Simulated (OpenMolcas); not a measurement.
# Multiconfigurational calculation for Cr³⁺

System: Cr³⁺, among 6 point charges of −2 e at 1.84 Å, octahedron (Oh), whose field is part of the energies.
Method: state-averaged CASSCF, active space 3 electrons in the shell 3d, basis ANO-RCC-VDZP, DKH2 scalar Hamiltonian, spin-orbit coupling by RASSI with atomic mean-field integrals (OpenMolcas).

## The input
```
&GATEWAY
Coord
1

Cr 0.0 0.0 0.0
Basis=ANO-RCC-VDZP
Group=XYZ
NoMove
AngMom=0.0 0.0 0.0
AMFI
XField
3 Angstrom 0
1.840000 0.000000 0.000000 -2.000000
0.000000 1.840000 0.000000 -2.000000
0.000000 0.000000 1.840000 -2.000000
&SEWARD
&RASSCF
FileOrb=start.orb
Symmetry=1
Spin=4
nActEl=3 0 0
Inactive=3 6
Ras2=5 0
CIRoot=10 10 1
SDav=10
CIMx=300
Iter=120 100
PrWF=0.3
OrbListing=Nothing
MaxOrb=0
>>> COPY $Project.JobIph JOB001
&RASSCF
FileOrb=start.orb
Symmetry=1
Spin=2
nActEl=3 0 0
Inactive=3 6
Ras2=5 0
CIRoot=40 40 1
SDav=40
CIMx=300
Iter=120 100
PrWF=0.3
OrbListing=Nothing
MaxOrb=0
>>> COPY $Project.JobIph JOB002
&RASSI
NrOfJobIphs=2 10 40
1 2 3 4 5 6 7 8 9 10
1 2 3 4 5 6 7 8 9 10 11 12 13 14 15 16 17 18 19 20 21 22 23 24 25 26 27
28 29 30 31 32 33 34 35 36 37 38 39 40
IphNames
JOB001
JOB002
EJob
SpinOrbit
DIPRint=1.0
SOCoupling=1000.0
Subsets=2
Property=9
'ANGMOM' 1 'ANGMOM' 2 'ANGMOM' 3 'MLTPL  1' 1 'MLTPL  1' 2 'MLTPL  1' 3
'AMFI' 1 'AMFI' 2 'AMFI' 3
SOProperty=3
'ANGMOM' 1 'ANGMOM' 2 'ANGMOM' 3
```

The file start.orb holds starting orbitals from an earlier step. A driver script formed the levels outside the program, from RASSI's spin-orbit matrix and the active-space energies, averaged over the components of each term or state.

Command:
```bash
OMP_NUM_THREADS=1 MOLCAS_MEM=1689 MOLCAS_PROJECT=a pymolcas a.inp > a.log  # once for each step of the input, in one work folder
```

## Log (extracts)
```
--- SEWARD ---
Basis set label: CR.ANO-RCC...5S4P2D1F.

      Electronic valence basis set:
      ------------------
      Associated Effective Charge  24.000000 au
      Associated Actual Charge     24.000000 au
      Nuclear Model: Point charge

      Shell  nPrim  nBasis  Cartesian Spherical Contaminant
         s      21       5        X
         p      15       4        X
         d      10       2                 X
         f       6       1                 X
                  Relativistic Douglas-Kroll-Hess integrals:
                    - DKH order of Hamiltonian: 2
                    - DKH order of Properties : 0
                  Atomic mean-field integrals
--- RASSCF ---
Wave function specifications:
      -----------------------------

      Number of closed shell electrons          18
      Number of electrons in active shells       3
      Max number of holes in RAS1 space          0
      Max nr of electrons in RAS3 space          0
      Number of inactive orbitals                9
      Number of active orbitals                  5
      Number of secondary orbitals              20
      Spin quantum number                      1.5
      State symmetry                             1
Orbital specifications:
      -----------------------

      Symmetry species                           1   2
                                                ag  au
      Frozen orbitals                            0   0
      Inactive orbitals                          3   6
      Active orbitals                            5   0
      RAS1 orbitals                              0   0
      RAS2 orbitals                              5   0
      RAS3 orbitals                              0   0
      Secondary orbitals                         7  13
      Deleted orbitals                           0   0
      Number of basis functions                 15  19
      Number of CSFs                            10
      Number of root(s) required                10
      Iter CI   SX   CI       RASSCF       Energy    max ROT     max BLB   max BLB  Level Ln srch  Step   QN
          iter iter root      energy       change     param      element    value   shift minimum  type update
 Nr of preliminary CI iterations:   1
      Total energies have been shifted. Add                -1000.00 au
        1   1    7    0   -57.86730885    0.00E+00  -2.15E-01*   4  10 2 -3.82E-01*  0.26   0.00    SX    NO
        2   1    6    0   -58.08407911   -2.17E-01* -3.18E-02    6  12 2  1.81E-01*  0.52   0.00    SX    NO
        3   1    6    0   -58.09770228   -1.36E-02*  1.53E-02    3  12 2  1.90E-02*  0.45   0.00    SX    NO
        4   1    6    0   -58.09855783   -8.56E-04*  2.10E-03    6  12 2  1.24E-02*  0.47   0.00    SX    NO
        5   1    5    0   -58.09862319   -6.54E-05*  8.81E-04    4  10 2 -1.48E-03*  0.46   0.84    QN   YES
        6   1    4    0   -58.09862825   -5.06E-06* -1.88E-04    3  10 1  2.02E-04*  0.46   1.12    QN   YES
        7   1    4    0   -58.09862839   -1.44E-07*  1.62E-05    3  10 1  5.42E-05   0.46   1.10    QN   YES
        8   1    3    0   -58.09862840   -2.57E-09  -2.35E-06    6   9 2 -5.82E-06   0.46   1.08    QN   YES
      Convergence after  8 iterations
        9   1    3    0   -58.09862840   -4.75E-11  -2.35E-06    6   9 2 -6.77E-07   0.46   1.08    QN   YES
      Natural orbitals and occupation numbers for root  1
      sym 1:   1.000000   1.000000   0.000000   1.000000  -0.000000
      Natural orbitals and occupation numbers for root  2
      sym 1:   1.000000   0.046150   0.046150   0.953850   0.953850
      Natural orbitals and occupation numbers for root  3
      sym 1:   1.000000   0.962671   0.962671   0.037329   0.037329
::    RASSCF root number  1 Total energy:  -1058.16163763
::    RASSCF root number  2 Total energy:  -1058.12907399
::    RASSCF root number  3 Total energy:  -1058.12907399
::    RASSCF root number  4 Total energy:  -1058.12907399
::    RASSCF root number  5 Total energy:  -1058.10469536
::    RASSCF root number  6 Total energy:  -1058.10469536
::    RASSCF root number  7 Total energy:  -1058.10469536
::    RASSCF root number  8 Total energy:  -1058.04111276
::    RASSCF root number  9 Total energy:  -1058.04111276
::    RASSCF root number 10 Total energy:  -1058.04111276
--- RASSCF ---
Wave function specifications:
      -----------------------------

      Number of closed shell electrons          18
      Number of electrons in active shells       3
      Max number of holes in RAS1 space          0
      Max nr of electrons in RAS3 space          0
      Number of inactive orbitals                9
      Number of active orbitals                  5
      Number of secondary orbitals              20
      Spin quantum number                      0.5
      State symmetry                             1
Orbital specifications:
      -----------------------

      Symmetry species                           1   2
                                                ag  au
      Frozen orbitals                            0   0
      Inactive orbitals                          3   6
      Active orbitals                            5   0
      RAS1 orbitals                              0   0
      RAS2 orbitals                              5   0
      RAS3 orbitals                              0   0
      Secondary orbitals                         7  13
      Deleted orbitals                           0   0
      Number of basis functions                 15  19
      Number of CSFs                            40
      Number of root(s) required                40
      Iter CI   SX   CI       RASSCF       Energy    max ROT     max BLB   max BLB  Level Ln srch  Step   QN
          iter iter root      energy       change     param      element    value   shift minimum  type update
 Nr of preliminary CI iterations:   1
      Total energies have been shifted. Add                -1000.00 au
        1   1    3    0   -57.98430244    0.00E+00  -1.49E-02    7  14 1 -1.26E-02*  0.45   0.00    SX    NO
        2   1    6    0   -57.98536385   -1.06E-03*  1.33E-03    6  12 2 -1.32E-02*  0.43   0.00    SX    NO
        3   1    5    0   -57.98544881   -8.50E-05* -1.27E-03    1  10 2 -1.19E-03*  0.44   0.00    SX    NO
        4   1    5    0   -57.98545593   -7.13E-06* -1.06E-04    6  12 2 -1.06E-03*  0.44   0.00    SX    NO
        5   1    4    0   -57.98545654   -6.06E-07* -1.13E-04    1  10 2 -1.01E-04*  0.44   1.01    QN   YES
        6   1    3    0   -57.98545660   -5.64E-08* -1.07E-05    7  14 1 -8.14E-06   0.44   1.09    QN   YES
        7   1    3    0   -57.98545660   -3.96E-10   3.80E-07    6   9 2  8.88E-07   0.44   1.01    QN   YES
      Convergence after  7 iterations
        8   1    3    0   -57.98545660   -2.73E-12   3.80E-07    6   9 2  1.84E-07   0.44   1.01    QN   YES
      Natural orbitals and occupation numbers for root  1
      sym 1:   0.920372   0.976298   0.073689   0.995204   0.034437
      Natural orbitals and occupation numbers for root  2
      sym 1:   1.007544   0.951618   0.034437   0.932712   0.073689
      Natural orbitals and occupation numbers for root  3
      sym 1:   0.896351   0.973860   0.120147   0.968758   0.040883
::    RASSCF root number  1 Total energy:  -1058.07258027
::    RASSCF root number  2 Total energy:  -1058.07258027
::    RASSCF root number  3 Total energy:  -1058.06827892
::    RASSCF root number  4 Total energy:  -1058.06827892
::    RASSCF root number  5 Total energy:  -1058.06827892
::    RASSCF root number  6 Total energy:  -1058.05178758
::    RASSCF root number  7 Total energy:  -1058.04628274
::    RASSCF root number  8 Total energy:  -1058.04628274
::    RASSCF root number  9 Total energy:  -1058.04628274
::    RASSCF root number 10 Total energy:  -1058.03390244
::    RASSCF root number 11 Total energy:  -1058.03390244
::    RASSCF root number 12 Total energy:  -1058.03390244
::    RASSCF root number 13 Total energy:  -1058.03121668
::    RASSCF root number 14 Total energy:  -1058.03121668
::    RASSCF root number 15 Total energy:  -1058.03121668
::    RASSCF root number 16 Total energy:  -1058.02214499
::    RASSCF root number 17 Total energy:  -1058.02214499
::    RASSCF root number 18 Total energy:  -1058.00764647
::    RASSCF root number 19 Total energy:  -1058.00764647
::    RASSCF root number 20 Total energy:  -1058.00764647
::    RASSCF root number 21 Total energy:  -1057.99676923
::    RASSCF root number 22 Total energy:  -1057.99676923
::    RASSCF root number 23 Total energy:  -1057.99676923
::    RASSCF root number 24 Total energy:  -1057.98992062
::    RASSCF root number 25 Total energy:  -1057.98992062
::    RASSCF root number 26 Total energy:  -1057.98992062
::    RASSCF root number 27 Total energy:  -1057.96635968
::    RASSCF root number 28 Total energy:  -1057.96635968
::    RASSCF root number 29 Total energy:  -1057.94841562
::    RASSCF root number 30 Total energy:  -1057.94489689
--- RASSI ---
SPIN-FREE ENERGIES:
  (Shifted by EMIN (a.u.) =      -1058.1616376307)

 SF State       Relative EMIN(au)   Rel lowest level(eV)    D:o, cm**(-1)      L_eff

     1             0.0000000000        0.0000000000              0.0000         3.0
     2             0.0325636398        0.8861017795           7146.8928         3.0
     3             0.0325636398        0.8861017795           7146.8928         3.0
     4             0.0325636398        0.8861017795           7146.8928         3.0
     5             0.0569422757        1.5494782571          12497.3850         2.9
     6             0.0569422757        1.5494782571          12497.3850         2.9
     7             0.0569422757        1.5494782571          12497.3850         2.9
    11             0.0890573648        2.4233743506          19545.8323         4.0
    12             0.0890573648        2.4233743506          19545.8323         4.0
    13             0.0933587085        2.5404198774          20489.8681         4.1
    14             0.0933587085        2.5404198774          20489.8681         4.1
    15             0.0933587085        2.5404198774          20489.8681         4.1
    16             0.1098500461        2.9891720345          24109.2984         4.0
    17             0.1153548889        3.1389664363          25317.4717         3.6
    18             0.1153548889        3.1389664363          25317.4717         3.6
    19             0.1153548889        3.1389664363          25317.4717         3.6
     8             0.1205248665        3.2796486940          26452.1506         1.1
     9             0.1205248665        3.2796486940          26452.1506         1.1
    10             0.1205248665        3.2796486940          26452.1506         1.1
    20             0.1277351932        3.4758516786          28034.6344         4.5
    21             0.1277351932        3.4758516786          28034.6344         4.5
    22             0.1277351932        3.4758516786          28034.6344         4.5
    23             0.1304209474        3.5489347730          28624.0893         3.9
    24             0.1304209474        3.5489347730          28624.0893         3.9
    25             0.1304209474        3.5489347730          28624.0893         3.9
    26             0.1394926438        3.7957882085          30615.0966         3.8
    27             0.1394926438        3.7957882085          30615.0966         3.8
    28             0.1539911607        4.1903129513          33797.1532         3.4
    29             0.1539911607        4.1903129513          33797.1532         3.4
    30             0.1539911607        4.1903129513          33797.1532         3.4
    31             0.1648684004        4.4862977231          36184.4314         4.7
    32             0.1648684004        4.4862977231          36184.4314         4.7
    33             0.1648684004        4.4862977231          36184.4314         4.7
    34             0.1717170070        4.6726578035          37687.5268         3.2
    35             0.1717170070        4.6726578035          37687.5268         3.2
    36             0.1717170070        4.6726578035          37687.5268         3.2
    37             0.1952779489        5.3137836916          42858.5558         3.6
    38             0.1952779489        5.3137836916          42858.5558         3.6
    39             0.2132220105        5.8020664841          46796.8222         3.0
    40             0.2167407434        5.8978160835          47569.0948         3.0
Eigenvalues of complex Hamiltonian:
   -----------------------------------
  (Shifted by EMIN (a.u.) =      -1058.1616376307)

 SO State       Relative EMIN(au)   Rel lowest level(eV)    D:o, cm**(-1)     J-value

     1            -0.0001291284        0.0000000000              0.0000         2.7
     2            -0.0001291284        0.0000000000              0.0000         2.7
     3            -0.0001291284        0.0000000000              0.0000         2.7
     4            -0.0001291284        0.0000000000              0.0000         2.6
     5             0.0319824095        0.8737994613           7047.6679         2.5
     6             0.0319824095        0.8737994613           7047.6679         2.5
     7             0.0323140559        0.8828240192           7120.4559         2.6
     8             0.0323140559        0.8828240192           7120.4559         2.6
     9             0.0323140559        0.8828240192           7120.4559         2.8
    10             0.0323140559        0.8828240192           7120.4559         2.8
    11             0.0327011191        0.8933565473           7205.4065         3.0
    12             0.0327011191        0.8933565473           7205.4065         3.0
    13             0.0327011191        0.8933565473           7205.4065         2.6
    14             0.0327011191        0.8933565473           7205.4065         2.6
    15             0.0328396194        0.8971253319           7235.8038         2.9
    16             0.0328396194        0.8971253319           7235.8038         2.9
    17             0.0559841271        1.5269194693          12315.4361         2.3
    18             0.0559841271        1.5269194693          12315.4361         2.3
    19             0.0560919495        1.5298534660          12339.1003         2.4
    20             0.0560919495        1.5298534660          12339.1003         2.4
    21             0.0560919495        1.5298534660          12339.1003         2.4
    22             0.0560919495        1.5298534660          12339.1003         2.4
    23             0.0575651851        1.5699422511          12662.4382         3.4
    24             0.0575651851        1.5699422511          12662.4382         3.4
    25             0.0575651851        1.5699422512          12662.4382         2.7
    26             0.0575651851        1.5699422512          12662.4382         2.7
    27             0.0584368654        1.5936618804          12853.7499         3.4
    28             0.0584368654        1.5936618804          12853.7499         3.4
    29             0.0889372638        2.4236200023          19547.8136         3.4
    30             0.0889372638        2.4236200023          19547.8136         3.4
    31             0.0889372638        2.4236200023          19547.8136         2.8
    32             0.0889372638        2.4236200023          19547.8136         2.8
    33             0.0931399664        2.5379813643          20470.2002         3.6
    34             0.0931399664        2.5379813643          20470.2002         3.6
    35             0.0931399664        2.5379813643          20470.2002         3.3
    36             0.0931399664        2.5379813643          20470.2002         3.3
    37             0.0937527330        2.5546555934          20604.6869         3.1
    38             0.0937527330        2.5546555934          20604.6869         3.1
    39             0.1099953083        2.9966385827          24169.5202         3.3
    40             0.1099953083        2.9966385827          24169.5202         3.3
    41             0.1151944609        3.1381147325          25310.6023         2.7
Weights of the five most important spin-orbit-free states for each spin-orbit state.

 SO State  Total energy (au)           Spin-free states, spin, and weights
 -------------------------------------------------------------------------------------------------------
    1        -0.000129       1 1.5  0.9968    3 1.5  0.0013    2 1.5  0.0010    4 1.5  0.0007   17 0.5  0.0001
    2        -0.000129       1 1.5  0.9968    3 1.5  0.0014    4 1.5  0.0008    2 1.5  0.0007   19 0.5  0.0001
    3        -0.000129       1 1.5  0.9968    2 1.5  0.0015    4 1.5  0.0011    3 1.5  0.0004   19 0.5  0.0001
    4        -0.000129       1 1.5  0.9968    4 1.5  0.0014    3 1.5  0.0009    2 1.5  0.0007   18 0.5  0.0002
    5         0.031982       3 1.5  0.3330    4 1.5  0.3330    2 1.5  0.3330    5 1.5  0.0003    7 1.5  0.0003
    6         0.031982       4 1.5  0.3330    2 1.5  0.3330    3 1.5  0.3330    6 1.5  0.0003    5 1.5  0.0003
    7         0.032314       4 1.5  0.5309    2 1.5  0.2334    3 1.5  0.2287    1 1.5  0.0029    7 1.5  0.0014
    8         0.032314       4 1.5  0.4853    2 1.5  0.3749    3 1.5  0.1328    1 1.5  0.0029    7 1.5  0.0014
    9         0.032314       3 1.5  0.5293    2 1.5  0.2878    4 1.5  0.1759    1 1.5  0.0029    5 1.5  0.0015
   10         0.032314       3 1.5  0.4331    2 1.5  0.4279    4 1.5  0.1320    1 1.5  0.0029    5 1.5  0.0014
   11         0.032701       4 1.5  0.5246    2 1.5  0.2620    3 1.5  0.2076    5 1.5  0.0021    6 1.5  0.0016
   12         0.032701       4 1.5  0.5276    3 1.5  0.2390    2 1.5  0.2276    5 1.5  0.0021    6 1.5  0.0016
```

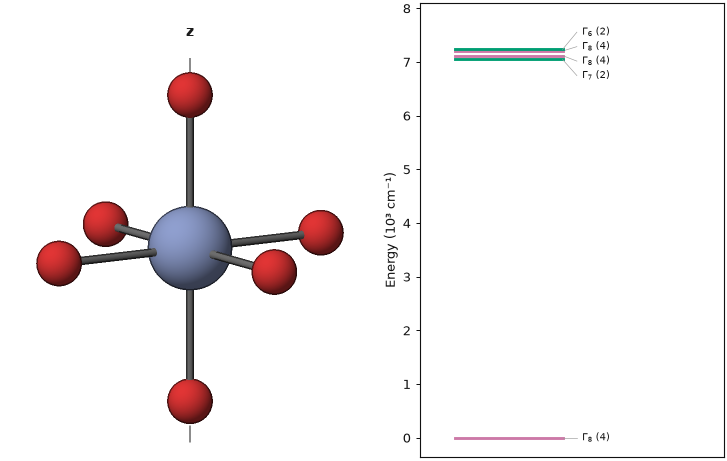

*Cr³⁺ (3d³) among 6 point charges of −2 e at 1.84 Å, arranged as: octahedron (Oh), with its levels. Labels give the representation in O, Td, D4 or D3 as the site allows (double group for half-integer spin) where it could be assigned and, in brackets, the degeneracy; spin-free states, where drawn, share the zero of the spin-orbit levels.*

The ground level is Γ₈, 4-fold degenerate, 100 % from states of spin multiplicity 4. The next level lies at 7,050 cm⁻¹ (Γ₇).

## Summary

```tsv
quantity	value
outcome	converged
energy of the lowest spin-free term	−1058.16164 hartree
energy of the lowest spin-orbit level	−1058.16177 hartree
largest spread among components of a term	0.0 cm⁻¹
hardware	1 CPU thread, shared host
wall time	11 s
```

## Remarks

Without dynamic correlation the splittings between terms come out too large, often by 20 to 50 %. Limits: point charges lack covalency, field too small at true ligand charges.
